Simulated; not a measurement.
**A series of single points on MgAu**

System: MgAu (Pm-3m, 2 atoms in the cell).
Method: Kohn-Sham DFT of a periodic cell, PBEsol, all-electron LAPW, scalar-relativistic, no spin polarisation.

The 5 runs differ only in the geometry, by a strain of the cell at fixed fractional positions. Against run 3, the strain is εxy = η. The structure derives from an entry of the Crystallography Open Database.

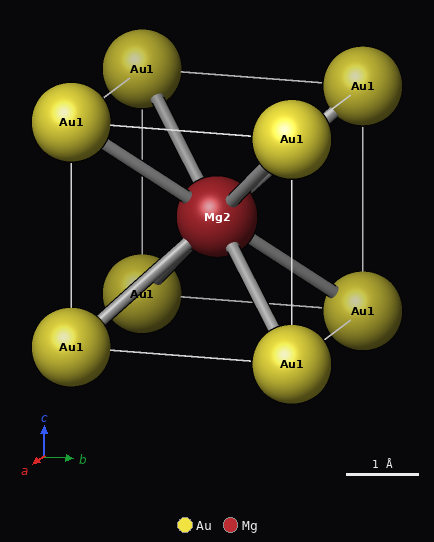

Figure 1. The structure of run 3 (ball-and-stick view of the cell of the calculation, seen slightly off an axis; atoms are numbered from 1 in the order of the input).

## Input of run 3
```yaml
crystal:
  lattice:
    - [3.259, 0.0, 0.0]
    - [0.0, 3.259, 0.0]
    - [0.0, 0.0, 3.259]
  atoms:
    - { symbol: Au, position: [0.0, 0.0, 0.0] }
    - { symbol: Mg, position: [0.5, 0.5, 0.5] }
kpoints:
  mp_grid: { grid: [8, 8, 8] }
scf:
  occupations: { method: fermi_dirac, width: 0.05 }
hamiltonian:
  xc: pbesol
  pseudopotentials: { kind: all_electron, lapw: { basis_error: 0.001 } }
output:
  forces: true
  stress: true
  eigenvalues: true
```

Command:
```bash
dft run input.yaml --threads 1 --pin off --max-ram 3072MiB --backend cpu --events-out ev --progress --plain --runs-dir out
```

Run 4 differs from it as follows:
```diff
-    - [3.259, 0.0, 0.0]
-    - [0.0, 3.259, 0.0]
+    - [3.259, 0.03259, 0.0]
+    - [0.03259, 3.259, 0.0]
```

## Results, with one run withheld

| run | strain parameter η (%) | free energy per atom, from the lowest run given (meV) | pressure (GPa) |
| --- | --- | --- | --- |
| 1 | −2.0000 | 4.19 | 0.42 |
| 2 | −1.0000 | 1.02 | 0.28 |
| 3 | 0.0000 | 0.00 | 0.23 |
| 4 | 1.0000 | ? | ? |
| 5 | 2.0000 | 4.19 | 0.42 |

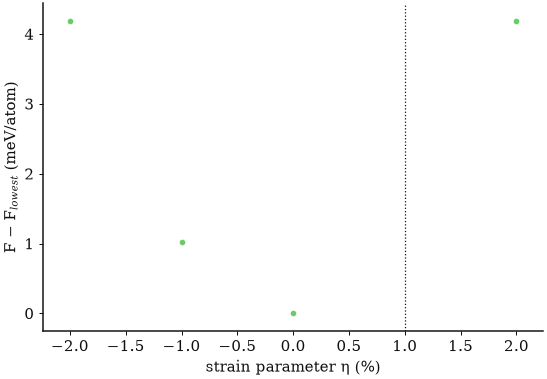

Figure 2. Free energy per atom of the runs given; the dotted line marks run 4.

Fit the runs given and predict run 4.

A quadratic polynomial in the coordinate, fitted to the 4 runs given, misses them by at most 0.02 meV per atom. With x = η + 0.2500, it reads F = 0.053125 − 0.523 x + 1.05 x² (meV per atom). At run 4 it gives 1.04 meV per atom, and the run itself gives 1.02. The fit has its minimum at η = −0.0010 %.

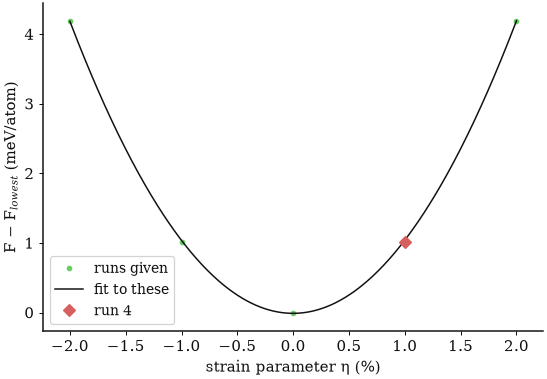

Figure 3. The fit and the withheld run.

## Output, shortened to warnings, some set-up lines, iterations and results (run 4)
```
Basis set: ecut = 209.8091601134974 eV, 251 PW (Γ), exchange–correlation at level 2
Symmetry: 8 space group operations
k-points: 105 of 512
Initial density: superposition of atomic densities (chi_scale 0.1, normalization cell, long waves kept (reshape's long-wave potential 0.00 eV rms))
[...]
SCF iter   1: F=—  HF=-522524.113546 eV  |F-HF|=—  |Δ(HF+E_count)|=         —  Δρ=2.05e-2  dr2=1.06e-1  ethr=2.45e-4  ⟨swp⟩=2.9  Hψ=17939  notcnv=0
SCF iter   2: F=—  HF=-522523.722572 eV  |F-HF|=—  |Δ(HF+E_count)|=   3.91e-1  Δρ=1.29e-2  dr2=1.12e-1  ethr=2.45e-4  ⟨swp⟩=3.0  Hψ=9159  notcnv=0
SCF iter   3: F=—  HF=-522523.519093 eV  |F-HF|=—  |Δ(HF+E_count)|=   2.03e-1  Δρ=7.73e-3  dr2=3.26e-2  ethr=2.45e-4  ⟨swp⟩=2.0  Hψ=8296  notcnv=0
SCF iter   4: F=—  HF=-522523.512428 eV  |F-HF|=—  |Δ(HF+E_count)|=         —  Δρ=4.49e-3  dr2=1.30e-2  ethr=7.59e-5  ⟨swp⟩=2.0  Hψ=7835  notcnv=0
SCF iter   5: F=—  HF=-522523.509367 eV  |F-HF|=—  |Δ(HF+E_count)|=   3.06e-3  Δρ=1.86e-3  dr2=2.41e-3  ethr=3.02e-5  ⟨swp⟩=2.0  Hψ=7838  notcnv=0
SCF iter   6: F=—  HF=-522523.508779 eV  |F-HF|=—  |Δ(HF+E_count)|=   5.88e-4  Δρ=3.50e-4  dr2=6.48e-5  ethr=1.51e-7  ⟨swp⟩=2.0  Hψ=13465  notcnv=0
SCF iter   7: F=—  HF=-522523.508770 eV  |F-HF|=—  |Δ(HF+E_count)|=   9.48e-6  Δρ=2.15e-4  dr2=2.24e-5  ethr=1.51e-7  ⟨swp⟩=2.0  Hψ=7835  notcnv=0
SCF iter   8: F=—  HF=-522523.508768 eV  |F-HF|=—  |Δ(HF+E_count)|=   1.97e-6  Δρ=8.46e-5  dr2=3.61e-6  ethr=5.20e-8  ⟨swp⟩=2.0  Hψ=7835  notcnv=0
SCF iter   9: F=—  HF=-522523.508767 eV  |F-HF|=—  |Δ(HF+E_count)|=   1.07e-6  Δρ=2.85e-5  dr2=2.34e-7  ethr=8.40e-9  ⟨swp⟩=2.0  Hψ=7835  notcnv=0
SCF iter  10: F=-522523.508767 eV  HF=-522523.508767 eV  |F-HF|=1.09e-8  |Δ(HF+E_count)|=   1.72e-8  Δρ=6.70e-6  dr2=1.69e-8  ethr=5.45e-10  ⟨swp⟩=2.0  Hψ=7835  notcnv=0
SCF 1 converged in 10 iterations: F = -522523.508767 eV  dr2 = 1.69e-8
SCF converged after 10 iterations
Free energy (F): -522523.508767 eV
Harris-Foulkes:  -522523.508767 eV  (|F-HF|=1.09e-8)
Internal energy: -522523.500042 eV  (E = F + TS)
E sigma→0 (E₀):  -522523.504404 eV
Entropy (-TS):   -0.008725 eV (-4.362 meV/atom)
Fermi energy:    16.127404 eV
--- Per-component energies (eV) ---
  E_band       = -1429.867924
  E_kinetic    = 594751.022173
  E_xc         = -10207.651099
  E_electrostatic = -1107066.871116  (all electrons and nuclei)
  E_smearing   = -0.008725  (= −TS)
  E_closure    = 0.000000  (closes the sum)
  E_atoms      = -522516.686356  (free atoms, spherical and without spin; not in F)
  Σ components = -522523.508767   (vs F -522523.508767, Δ=0.00e0)
  Basis errors (estimates in eV, not in F): energy 2.8e-4 per atom: plane waves 2.4e-4 (1.2e-4 summed), levels above the bands 5.4e-57, relativity 1.8e-9, radial functions 4.4e-5, core shells 6.9e-7; eigenvalues (radial functions only) 2.4e-6; not estimated: angular momenta, meshes, grids; target …
--- Forces (eV/Å), atoms counted from 1 ---
  atom   1  Au    -0.00000000    -0.00000000     0.00000000
  atom   2  Mg     0.00000000     0.00000000     0.00000000
  max |Σ_I F_I| component: 2.71e-31 eV/Å
--- Stress (GPa, compression-positive) ---
        0.245712      -0.942048       0.000000
       -0.942048       0.245712       0.000000
        0.000000       0.000000       0.359214
  P = ⅓ Tr σ = 0.2835 GPa (2.835 kbar)
```

Notes: Spin–orbit coupling is left out, which matters for Au.

Timing: 5 timed runs behind this (PBEsol single point; inputs of 2 atoms) took 7.7 to 32 s of wall time each (median 22 s), on one thread of AMD EPYC 7R43 (Zen 3). The hosts were shared, so the times are rough. The program was a development build.
